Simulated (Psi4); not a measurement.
**NCO (nco radical) at UHF/3-21G**

What is the vertical ionisation energy of NCO (nco radical) at UHF/3-21G? 

The calculation is run with Psi4 1.11.

**What was measured.**

NIST CCCBDB quotes, for the gas: dipole moment 0.64 D.

The runs below are set against these values where they give the same quantity.

## (1) The structure to begin with

NCO: 3 atoms, total charge 0, spin state doublet. As SMILES, `[N]=C=O`. The shape is that of a PBE0-D4/def2-TZVP optimisation.

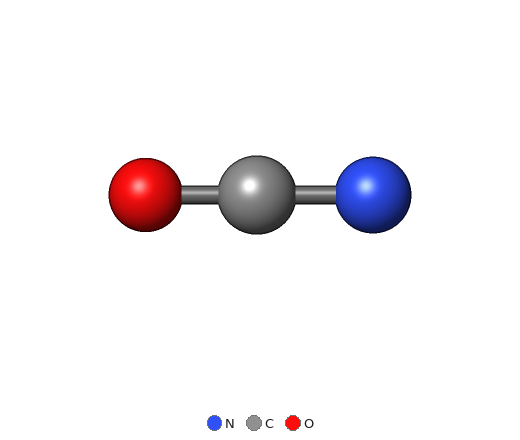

Viewed from a chosen angle; nitrogen blue, carbon grey, oxygen red.

## (2) Energy and gradient at UHF/3-21G

Input file job.py:

```python
import psi4

psi4.set_memory(1600000000)
psi4.set_num_threads(1)
psi4.set_output_file('cno.out', False)

geom = psi4.geometry("""
0 2
N      0.968200     0.423100     0.579200
C     -0.013800    -0.006000    -0.008300
O     -0.954400    -0.417100    -0.571000
symmetry c1
""")

psi4.set_options(dict(reference='uhf', puream=True, e_convergence=1e-09, d_convergence=1e-08, scf_type='pk', maxiter=100))

E, wfn = psi4.gradient("scf/3-21G", return_wfn=True)
psi4.oeprop(wfn, "DIPOLE", "WIBERG_LOWDIN_INDICES", "MULLIKEN_CHARGES", title="SCF")
print('gradient / Eh bohr^-1')
print(E.np.round(6))
print(f'energy = {wfn.energy():.10f} Eh')
for k, v in sorted(psi4.core.scalar_variables().items()):
    print(f'{k:45s} {v:18.10f}')
```

On the command line:

```sh
$ python job.py
```

cno.out:

```text
[...]
  Running in c1 symmetry.
[...]
  Nuclear repulsion =   52.268880456139911
[...]
  Multiplicity = 2
[...]
  Nalpha       = 11
  Nbeta        = 10
[...]
    Number of basis functions: 27
[...]
   @UHF iter   1:  -166.10631755654606   -8.15384e-01   1.32241e-02 ADIIS/DIIS
[...]
   @UHF iter  18:  -166.18109179297892   -4.54747e-13   5.23294e-09 DIIS
[...]
   @S^2 Observed:                8.915877684E-01
[...]
    Orbital Energies [Eh]
    ---------------------
    Alpha Occupied:
       1A    -20.618102     2A    -15.574205     3A    -11.350939
       4A     -1.565317     5A     -1.300732     6A     -0.796241
       7A     -0.741068     8A     -0.704573     9A     -0.626403
      10A     -0.535071    11A     -0.485886
    Alpha Virtual:
      12A      0.203661    13A      0.220068    14A      0.325776
      15A      0.682196    16A      0.900905    17A      0.901146
      18A      1.105261    19A      1.283338    20A      1.368569
      21A      1.404562    22A      1.461355    23A      1.777644
      24A      1.790544    25A      1.816896    26A      2.764208
[...]
  @UHF Final Energy:  -166.18109179297892
   => Energetics <=
    Nuclear Repulsion Energy =             52.2688804561399110
    One-Electron Energy =                -329.2958634158788414
    Two-Electron Energy =                 110.8458911667600120
    Total Energy =                       -166.1810917929789184
  UHF NO Occupations:
  HONO-2 :    9  A 1.9881528
  HONO-1 :   10  A 1.9413238
[...]
  -Total Gradient:
     Atom            X                  Y                   Z
    ------   -----------------  -----------------  -----------------
       1       -0.000003743250     0.000002041306     0.026462484889
       2        0.000004509209    -0.000002458700    -0.070866621756
       3       -0.000000765960     0.000000417394     0.044404136866
[...]
 Multipole Moments:
 ------------------------------------------------------------------------------------
     Multipole            Electronic (a.u.)      Nuclear  (a.u.)        Total (a.u.)
 ------------------------------------------------------------------------------------
 L = 1.  Multiply by 2.5417464519 to convert [e a0] to [Debye]
 Dipole X            :          0.0000321           -0.0000003            0.0000317
 Dipole Y            :         -0.0000175            0.0000002           -0.0000173
 Dipole Z            :         -0.3667837           -0.0091017           -0.3758854
 Magnitude           :                                                    0.3758854
[...]
  Mulliken Charges: (a.u.)
   Center  Symbol    Alpha    Beta     Spin     Total
       1     N     4.19203  3.19065  1.00138 -0.38267
       2     C     2.28813  2.91364 -0.62552  0.79823
       3     O     4.51985  3.89571  0.62413 -0.41556
   Total alpha = 11.00000, Total beta = 10.00000, Total charge =  0.00000
  Wiberg Bond Indices using Orthogonal Lowdin Orbitals:
  Total Bond Index:
  Irrep: 1 Size: 3 x 3
[...]
```

On the terminal:

```text
gradient / Eh bohr^-1
[[-4.0000e-06  2.0000e-06  2.6462e-02]
 [ 5.0000e-06 -2.0000e-06 -7.0867e-02]
 [-1.0000e-06  0.0000e+00  4.4404e-02]]
energy = -166.1810917930 Eh
CURRENT ENERGY                                   -166.1810917930
CURRENT REFERENCE ENERGY                         -166.1810917930
DD SOLVATION ENERGY                                 0.0000000000
HF KINETIC ENERGY                                 165.7614312122
HF POTENTIAL ENERGY                              -331.9425230052
HF TOTAL ENERGY                                  -166.1810917930
HF VIRIAL RATIO                                     2.0025317143
NUCLEAR REPULSION ENERGY                           52.2688804561
ONE-ELECTRON ENERGY                              -329.2958634159
PCM POLARIZATION ENERGY                             0.0000000000
PE ENERGY                                           0.0000000000
SCF ITERATION ENERGY                             -166.1810917930
SCF ITERATIONS                                     18.0000000000
SCF TOTAL ENERGY                                 -166.1810917930
TWO-ELECTRON ENERGY                               110.8458911668
```

It took 1.3 s on 1 thread of Intel Xeon 6975P-C (Granite Rapids), shared host; peak memory 0.18 GiB.

## (3) The singlet cation, same level

Input file input.json:

```json
{
  "schema_name": "qcschema_input",
  "schema_version": 1,
  "molecule": {
    "schema_name": "qcschema_molecule",
    "schema_version": 2,
    "symbols": ["N", "C", "O"],
    "geometry": [1.82963283, 0.79954312, 1.09452937, -0.02607822, -0.01133836, -0.01568473, -1.80355461, -0.78820477, -1.07903362],
    "molecular_charge": 1,
    "molecular_multiplicity": 1,
    "fix_symmetry": "c1"
  },
  "driver": "gradient",
  "model": {
    "method": "hf",
    "basis": "3-21G"
  },
  "keywords": {
    "puream": true,
    "e_convergence": 1e-09,
    "d_convergence": 1e-08,
    "scf_type": "pk",
    "scf_properties": ["MULLIKEN_CHARGES", "MAYER_INDICES", "WIBERG_LOWDIN_INDICES"]
  }
}
```

On the command line:

```sh
$ psi4 --qcschema input.json -n 1 --memory 1600MB
```

stdout:

```text
[...]
  Running in c1 symmetry.
[...]
  Nuclear repulsion =   52.268880537421687
[...]
  Multiplicity = 1
[...]
  Nalpha       = 10
  Nbeta        = 10
[...]
    Number of basis functions: 27
[...]
   @RHF iter   1:  -165.61375681842568   -3.22823e-01   1.41596e-02 DIIS/ADIIS
[...]
   @RHF iter  13:  -165.69729834226149   -6.53699e-13   3.35363e-09 DIIS
[...]
    Orbital Energies [Eh]
    ---------------------
    Doubly Occupied:
       1A    -21.013701     2A    -16.027037     3A    -11.747816
       4A     -1.897442     5A     -1.668905     6A     -1.127066
       7A     -1.056469     8A     -0.992704     9A     -0.974152
      10A     -0.851712
[...]
  @RHF Final Energy:  -165.69729834226149
   => Energetics <=
    Nuclear Repulsion Energy =             52.2688805374216869
    One-Electron Energy =                -321.2183520925426023
    Two-Electron Energy =                 103.2521732128594181
    Total Energy =                       -165.6972983422614902
[...]
 Multipole Moments:
 ------------------------------------------------------------------------------------
     Multipole            Electronic (a.u.)      Nuclear  (a.u.)        Total (a.u.)
 ------------------------------------------------------------------------------------
 L = 1.  Multiply by 2.5417464519 to convert [e a0] to [Debye]
 Dipole X            :          0.0000651           -0.0000003            0.0000647
 Dipole Y            :         -0.0000355            0.0000002           -0.0000354
 Dipole Z            :          0.3297686           -0.0091017            0.3206670
 Magnitude           :                                                    0.3206670
[...]
  Mulliken Charges: (a.u.)
   Center  Symbol    Alpha    Beta     Spin     Total
       1     N     3.47516  3.47516  0.00000  0.04968
       2     C     2.45609  2.45609  0.00000  1.08781
       3     O     4.06875  4.06875  0.00000 -0.13750
   Total alpha = 10.00000, Total beta = 10.00000, Total charge =  1.00000
  Mayer Bond Indices:
[...]
  -Total Gradient:
     Atom            X                  Y                   Z
    ------   -----------------  -----------------  -----------------
       1       -0.000003307409     0.000001801583    -0.073046002144
       2        0.000011466341    -0.000006249291     0.139566048951
       3       -0.000008158932     0.000004447708    -0.066520046807
[...]
```

The result, in JSON:

```text
{
 "driver": "gradient",
 "model": {
  "method": "hf",
  "basis": "3-21G"
 },
 "success": true,
 "return_result": [-3.307408747069158e-06, 1.8015830859964116e-06, -0.07304600214448931, 1.1466340678696396e-05, -6.249291385062442e-06, 0.13956604895052133, -8.15893193161277e-06, 4.447708299066236e-06, -0.06652004680690426],
 "properties": {
  "calcinfo_nbasis": 27,
  "calcinfo_nmo": 27,
  "calcinfo_nalpha": 10,
  "calcinfo_nbeta": 10,
  "calcinfo_natom": 3,
  "nuclear_repulsion_energy": 52.26888053742169,
  "return_energy": -165.6972983422615,
  "return_gradient": [-3.307408747069158e-06, 1.8015830859964116e-06, -0.07304600214448931, 1.1466340678696396e-05, -6.249291385062442e-06, 0.13956604895052133, -8.15893193161277e-06, 4.447708299066236e-06, -0.06652004680690426],
  "scf_one_electron_energy": -321.2183520925426,
  "scf_two_electron_energy": 103.25217321285942,
  "scf_dipole_moment": [6.474097651942747e-05, -3.535732291458319e-05, 0.32066695983200727],
  "scf_total_energy": -165.6972983422615,
  "scf_total_gradient": [-3.307408747069158e-06, 1.8015830859964116e-06, -0.07304600214448931, 1.1466340678696396e-05, -6.249291385062442e-06, 0.13956604895052133, -8.15893193161277e-06, 4.447708299066236e-06, -0.06652004680690426],
  "scf_iterations": 13
 }
}
```

Run time: 1.1 s. Hardware: 1 thread of Intel Xeon 6975P-C (Granite Rapids), shared host; peak memory 0.18 GiB.

## (4) What came out

At UHF/3-21G:

| quantity | value |
| --- | --- |
| doublet NCO: total energy | -166.18109 Eh |
| doublet NCO: dipole moment | 0.96 D |
| doublet NCO: HOMO energy (highest over α and β) | -11.71 eV |
| doublet NCO: LUMO energy (lowest over α and β) | 0.19 eV |
| doublet NCO: ⟨S²⟩ | 0.892 |
| doublet NCO: largest force on an atom | 3.644 eV/Å |
| singlet cation: total energy | -165.69730 Eh |
| singlet cation: HOMO energy | -23.18 eV |
| singlet cation: LUMO energy | -11.81 eV |
| singlet cation: HOMO–LUMO gap | 11.36 eV |
| singlet cation: largest force on an atom | 7.177 eV/Å |
| vertical ionisation energy (to the singlet cation) | 13.165 eV |

In words: The vertical ionisation energy comes to 13.16 eV (1270 kJ/mol). The largest force (doublet NCO) is 3.64 eV/Å: the shape isn't a stationary point for this species at this level. Only the singlet of the ionised species was computed; a triplet could lie lower. ⟨S²⟩ (doublet NCO) is 0.89 where a pure doublet has 0.75: the reference is spin-contaminated. Mulliken charges (doublet NCO) run from -0.42 on O3 to +0.80 on C2; they depend strongly on the basis. At UHF/3-21G: Experiment gives 0.64 D for the dipole moment (NIST CCCBDB), so the computed value is 0.32 D (49 %) too high.
